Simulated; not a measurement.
# SiH₂O (quintet): inputs that go wrong

3 inputs are run for SiH₂O (quintet) as typed; the log has to tell whether the result can be used and what must change.

Method: the settings change from run to run; program: unnamed code, Gaussian basis.

30 further runs of the same task are left out: 6 for a known fault of the program, 8 that didn't finish, 16 set aside as unsound or not needed.

**1. The geometry**

The geometry is a PBE0/def2-TZVP stationary point (not a proven minimum) of the parent state, kept for this charge and spin.

4 atoms, charge 0, spin multiplicity 5.

Atoms are counted from 1 here; the program's logs count them from 0.

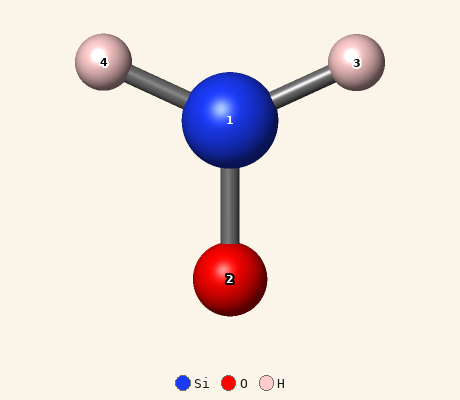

The geometry (silicon blue, oxygen red, hydrogen pink); atoms are numbered from 1 in the order of the file.

**2. Attempt 1**

The input, in.yaml:

```yaml
crystal:
  periodic: [false, false, false]
  atoms:
    - {symbol: Si, position_ang: [0.000000, 0.000000, 0.554993]}
    - {symbol: O, position_ang: [0.000000, 0.000000, -1.121434]}
    - {symbol: H, position_ang: [0.000000, 1.331946, 1.168229]}
    - {symbol: H, position_ang: [0.000000, -1.331946, 1.168229]}
basis:
  gaussian: {orbitals: cc-pVDZ}
magnetization: {spin_polarized: false, initial_magnetization: 4}
correlation: {method: ccsd_t, electrons: outside_noble_gas}
scf: {lower_state_search: off}
multiplicity: 3
output: {forces: true}
```

Command:

```console
$ dft run in.yaml --threads 1 --pin off --events-out ev --progress --plain --max-ram 2393MiB
```

The log of the run:

```text
Error: YAML parse error: error: line 13 column 1: unknown field `multiplicity`, expected one of crystal, accuracy, basis, kpoints, hamiltonian, magnetization, projection, total_charge, correlation, batch, efield, external_charges, scf, relax, neb, saddle, md, ramp, phonons, dielectric, real_time, elastic, magnetic_configurations, gw, evaluate, workflow, output, checkpoint, execution
  --> <input>:13:1
   |
11 | correlation: {method: ccsd_t, electrons: outside_noble_gas}
12 | scf: {lower_state_search: off}
13 | multiplicity: 3
   | ^ unknown field `multiplicity`, expected one of crystal, accuracy, basis, kpoints, hamiltonian, magnetization, projection, total_charge, correlation, batch, efield, external_charges, scf, relax, neb, saddle, md, ramp, phonons, dielectric, real_time, elastic, magnetic_configurations, gw, evaluate, workflow, output, checkpoint, execution
14 | output: {forces: true}
   |
```

Wall time 0.03 s (1 thread of Arm Neoverse V1, shared host).

Diagnosis: The run was refused. The input holds a key that the program doesn't read here. To mend it, remove it or spell it as the reference does.

**3. Attempt 2**

The input, in.yaml:

```yaml
crystal:
  periodic: [false, false, false]
  atoms:
    - {symbol: Si, position_ang: [0.000000, 0.000000, 0.554993]}
    - {symbol: O, position_ang: [0.000000, 0.000000, -1.121434]}
    - {symbol: H, position_ang: [0.000000, 1.331946, 1.168229]}
    - {symbol: H, position_ang: [0.000000, -1.331946, 1.168229]}
basis:
  gaussian: {orbitals: STO-3G, fitting: {mean_field: def2-universal-jkfit}}
magnetization: {spin_polarized: false, initial_magnetization: 4}
correlation: {active_space: {window: {electrons: 10, orbitals: 2}}}
```

Launched as before.

The log of the run:

```text
Functional definition: HF
  name "HF"
  cite "Fock, Z. Phys. 61, 126 (1930) doi:10.1007/BF01340294"
  parent pbe
  exchange = exact_x
  correlation = 0
241 factors; integrals over basis functions are off by at most 7.5e-3 eV
mean field evaluation 1: about -9800.9835 eV, gradient 9.3e0 eV
mean field evaluation 2: about -9801.9808 eV, gradient 3.5e0 eV
mean field evaluation 4: about -9802.5992 eV, gradient 1.2e0 eV
mean field evaluation 8: about -9802.6519 eV, gradient 1.4e-6 eV
mean field -9802.65185925 eV, -360.2408113512 hartree, gradient 1.4e-6 eV, S^2 6.000000; 2 other end points of the search recorded, 0 dependent functions left out
reference -9802.65185925 eV, -360.2408113512 hartree; 14, 10 occupied and 2, 6 virtual orbitals, 241 factors
Error: 10 electrons in 2 orbitals form no window around the highest filled level of the reference
```

Wall time 0.09 s (1 thread of Arm Neoverse V1, shared host).

**Diagnosis.** The run stopped with an error. The active window can't be built from these electrons and orbitals. Cure: choose counts that fit the spin, the electrons and the basis.

**4. Attempt 3**

The input, in.yaml:

```yaml
crystal:
  periodic: [false, false, false]
  atoms:
    - {symbol: Si, position_ang: [0.000000, 0.000000, 0.554993]}
    - {symbol: O, position_ang: [0.000000, 0.000000, -1.121434]}
    - {symbol: H, position_ang: [0.000000, 1.331946, 1.168229]}
    - {symbol: H, position_ang: [0.000000, -1.331946, 1.168229]}
basis:
  gaussian: {orbitals: cc-pVDZ, point_charges: [{charge: 1.00, position_ang: [2.797, -0.093, 0.235]}]}
magnetization: {spin_polarized: false, initial_magnetization: 4}
correlation: {method: sc_nevpt2, electrons: outside_noble_gas, active_space: {window: {electrons: 6, orbitals: 6}, states: [{multiplicity: 5, irrep: 12, weights: [1]}]}}
scf: {omitted_lower_state_checks: [cluster_reference]}
```

Same command.

The log of the run:

```text
Functional definition: HF
  name "HF"
  cite "Fock, Z. Phys. 61, 126 (1930) doi:10.1007/BF01340294"
  parent pbe
  exchange = exact_x
  correlation = 0
these checks for a lower state are left out or cut short: cluster_reference
749 factors; integrals over basis functions are off by at most 2.2e-7 eV
mean field evaluation 1: about -9920.5834 eV, gradient 9.7e0 eV
mean field evaluation 2: about -9920.6497 eV, gradient 9.7e0 eV
mean field evaluation 4: about -9921.9850 eV, gradient 2.8e0 eV
mean field evaluation 8: about -9922.3740 eV, gradient 4.7e0 eV
mean field evaluation 16: about -9922.7596 eV, gradient 3.6e-3 eV
mean field evaluation 32: about -9922.7549 eV, gradient 4.5e-1 eV
mean field evaluation 64: about -9921.2838 eV, gradient 1.7e0 eV
mean field evaluation 96: about -9922.2595 eV, gradient 4.9e0 eV
mean field -9922.75957458 eV, -364.6546884777 hartree, gradient 2.0e-6 eV, S^2 6.000000; 5 other end points of the search recorded, 0 dependent functions left out
reference -9922.75957458 eV, -364.6546884777 hartree; 14, 10 occupied and 28, 32 virtual orbitals, 749 factors
Error: the irrep 12 is not accepted for these orbitals, which take A, or 1 to 1
```

Run time: 1.1 s. Hardware: 1 thread of Arm Neoverse V1, shared host.

**Diagnosis.** The run stopped with an error. The symmetry label isn't in the molecule's group. To mend it, name an irrep that the log lists.

**5. How the runs ended**

```tsv
attempt	level	ended	cause	time
1	CCSD(T) on ROHF/cc-pVDZ	refused	the input holds a key that the program doesn't read here	0.03 s
2	CASSCF(10,2)/STO-3G	stopped by an error	the active window can't be built from these electrons and orbitals	0.09 s
3	NEVPT2(6,6)/cc-pVDZ	stopped by an error	the symmetry label isn't in the molecule's group	1.1 s
```

1 refused, 2 stopped by an error.
